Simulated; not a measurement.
Run report: SiH4, geometry relaxation

- system: SiH4
- method: RKS PBE0-D4/def2-TZVP

Figures and captions count atoms from 1; the log counts them from 0 in places.

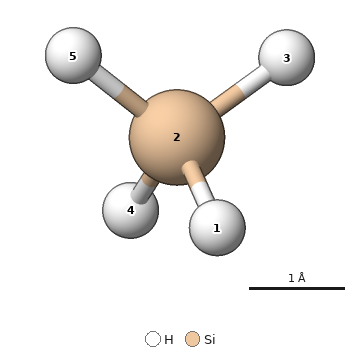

Figure 1. The structure as given in the input (ball-and-stick view, seen at a tilt; atoms are numbered from 1 in the order of the input). Bond lengths as drawn: H–Si 1.48 to 1.49 Å.

**The input**
```yaml
crystal:
  periodic: [false, false, false]
  atoms:
    - {symbol: H, position_ang: [1.155512, 0.982383, -0.220354]}
    - {symbol: Si, position_ang: [0.214148, 2.037478, 0.234449]}
    - {symbol: H, position_ang: [-0.579858, 1.532397, 1.381770]}
    - {symbol: H, position_ang: [0.990139, 3.231232, 0.657240]}
    - {symbol: H, position_ang: [-0.692947, 2.405799, -0.880602]}
basis:
  gaussian: {orbitals: def2-TZVP}
hamiltonian: {xc: pbe0, dispersion: d4}
relax: {f_tol: 0.005, max_steps: 200}
```

Machine: 8 threads of Intel Xeon @ 2.50GHz, 31 GiB of memory available, shared host.

Launch command:
```bash
dft run in.yaml --threads 8 --pin off --events-out ev --progress --plain --max-ram 19148MiB
```

**What the program printed**
```
Functional definition: PBE0
  name "PBE0"
  cite "Adamo & Barone, J. Chem. Phys. 110, 6158 (1999) doi:10.1063/1.478522"
  cite "Perdew, Burke & Ernzerhof, Phys. Rev. Lett. 77, 3865 (1996) doi:10.1103/PhysRevLett.77.3865"
  parent pbe
  parameter a = 0.25
  parameter kappa = 0.804
  parameter beta = 0.06672455060314922
  exchange = (1 - a)*pbe_x(kappa = kappa, mu = beta*pi^2/3) + a*exact_x
  correlation = pbe_c(beta = beta)
444 factors; their error is unknown
mean field evaluation 1: about -7938.7875 eV, gradient 8.5e0 eV
mean field evaluation 2: about -7939.0064 eV, gradient 3.9e0 eV
mean field evaluation 4: about -7939.0510 eV, gradient 8.0e-2 eV
mean field evaluation 8: about -7939.0853 eV, gradient 4.3e-4 eV
mean field -7939.08527207 eV, -291.7560024432 hartree, gradient 1.8e-5 eV, S^2 0.000000; 0 other end points of the search recorded, 0 dependent functions left out
the calculation of the forces begins
reference -7939.08529837 eV, -291.7560034096 hartree; 9, 9 occupied and 52, 52 virtual orbitals, 444 factors
relax step   1: F+E_penalty+E_count = -7939.11985327 eV  Δ(F+E_penalty+E_count) = +0.000e0 eV  max|allowed force component| = 6.382e-2 eV/Å  Δτ_max = 0.0000 Å  (18 SCF iters, accepted)
these checks for a lower state are left out or cut short: starts, cluster_reference, orbital_swaps, neighbouring_geometries, increment
444 factors; their error is unknown
mean field evaluation 16: about -7939.0854 eV, gradient 2.0e-5 eV
mean field -7939.08539281 eV, -291.7560068804 hartree, gradient 2.0e-5 eV, S^2 0.000000; 0 other end points of the search recorded, 0 dependent functions left out
the calculation of the forces begins
reference -7939.08541911 eV, -291.7560078469 hartree; 9, 9 occupied and 52, 52 virtual orbitals, 444 factors
relax step   2: F+E_penalty+E_count = -7939.11997419 eV  Δ(F+E_penalty+E_count) = -1.209e-4 eV  max|allowed force component| = 5.869e-3 eV/Å  Δτ_max = 0.0037 Å  (17 SCF iters, accepted)
these checks for a lower state are left out or cut short: starts, cluster_reference, orbital_swaps, neighbouring_geometries, increment
444 factors; their error is unknown
mean field -7939.08540056 eV, -291.7560071652 hartree, gradient 2.9e-5 eV, S^2 0.000000; 0 other end points of the search recorded, 0 dependent functions left out
the calculation of the forces begins
reference -7939.08542686 eV, -291.7560081317 hartree; 9, 9 occupied and 52, 52 virtual orbitals, 444 factors
relax step   3: F+E_penalty+E_count = -7939.11998200 eV  Δ(F+E_penalty+E_count) = -7.810e-6 eV  max|allowed force component| = 2.410e-4 eV/Å  Δτ_max = 0.0008 Å  (14 SCF iters, accepted)
444 factors; their error is unknown
mean field evaluation 32: about -7939.0854 eV, gradient 3.0e-5 eV
```

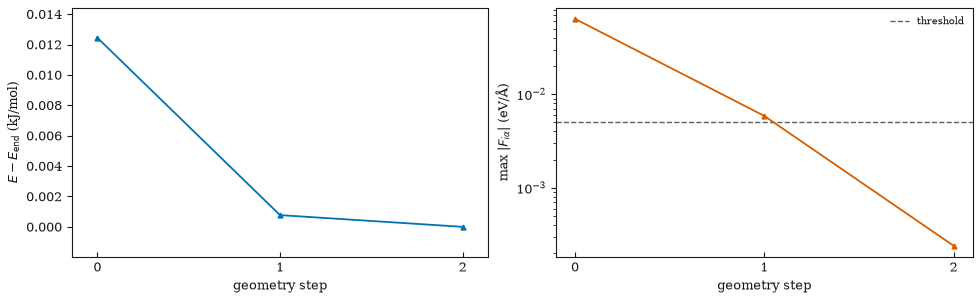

Figure 2. Progress of the relaxation, step by step (the first geometry is step 0 here and step 1 in the log). The atoms keep their places after the best rigid fit (all moves are under 0.005 Å). The energy falls by 0.01 kJ/mol in 2 geometry steps. Largest force component: 0.064 eV/Å at the start, 0.00024 eV/Å at the end.

```
mean field -7939.08540056 eV, -291.7560071652 hartree, gradient 2.9e-5 eV, S^2 0.000000; 1 other end points of the search recorded, 0 dependent functions left out
the calculation of the forces begins
reference -7939.08542686 eV, -291.7560081317 hartree; 9, 9 occupied and 52, 52 virtual orbitals, 444 factors
Total energy: -7939.12000830 eV, -291.7572789762 hartree
Atom 0 at     1.154383     0.979986    -0.220986 Å, force    -0.000133     0.000225     0.000091 eV/Å
Atom 1 at     0.217408     2.037859     0.234501 Å, force    -0.000041    -0.000012    -0.000004 eV/Å
Atom 2 at    -0.580450     1.532522     1.380158 Å, force     0.000132     0.000060    -0.000112 eV/Å
Atom 3 at     0.988992     3.233638     0.657888 Å, force    -0.000100    -0.000241    -0.000084 eV/Å
Atom 4 at    -0.693339     2.405285    -0.879057 Å, force     0.000142    -0.000032     0.000109 eV/Å
Dipole moment:     0.000009     0.000001     0.000000 e Å
```

**Trajectory as extended XYZ (Å, eV, eV/Å), 3 frames, from step=1 to step=3**
```
5
Properties=species:S:1:pos:R:3:forces:R:3 step=1 energy=-7939.11985
H     1.1555    0.9824   -0.2204   -0.0166  -0.0030   0.0004
Si    0.2141    2.0375    0.2344    0.0638   0.0054   0.0001
H    -0.5799    1.5324    1.3818   -0.0159  -0.0047   0.0040
H     0.9901    3.2312    0.6572   -0.0149   0.0016   0.0000
H    -0.6929    2.4058   -0.8806   -0.0164   0.0006  -0.0045
5
Properties=species:S:1:pos:R:3:forces:R:3 step=2 energy=-7939.11997
H     1.1542    0.9793   -0.2212   -0.0008   0.0055   0.0020
Si    0.2178    2.0379    0.2345    0.0043  -0.0003  -0.0003
H    -0.5805    1.5327    1.3795   -0.0014  -0.0020   0.0059
H     0.9887    3.2344    0.6581   -0.0001  -0.0054  -0.0018
H    -0.6933    2.4051   -0.8784   -0.0021   0.0022  -0.0058
5
Properties=species:S:1:pos:R:3:forces:R:3 step=3 energy=-7939.11998
H     1.1544    0.9800   -0.2210   -0.0001   0.0002   0.0001
Si    0.2174    2.0379    0.2345    0.0000   0.0000   0.0000
H    -0.5805    1.5325    1.3802    0.0001   0.0001  -0.0001
H     0.9890    3.2336    0.6579   -0.0001  -0.0002  -0.0001
H    -0.6933    2.4053   -0.8791    0.0001   0.0000   0.0001
```

**Results in brief**

```json
{"quantity": "outcome", "value": "converged"}
{"quantity": "total energy", "value": "−7939.1200 eV"}
{"quantity": "mean-field energy", "value": "−7939.0854 eV"}
{"quantity": "dispersion energy", "value": "−0.0346 eV"}
{"quantity": "SCF solution under orbital rotations", "value": "stable"}
{"quantity": "largest force (length of the vector) at the end", "value": "under 0.001 eV/Å"}
{"quantity": "dipole moment", "value": "0.00 D"}
{"quantity": "wall time", "value": "0.6 s (CPU time 2.8 s)"}
{"quantity": "peak memory", "value": "0.54 GiB"}
```
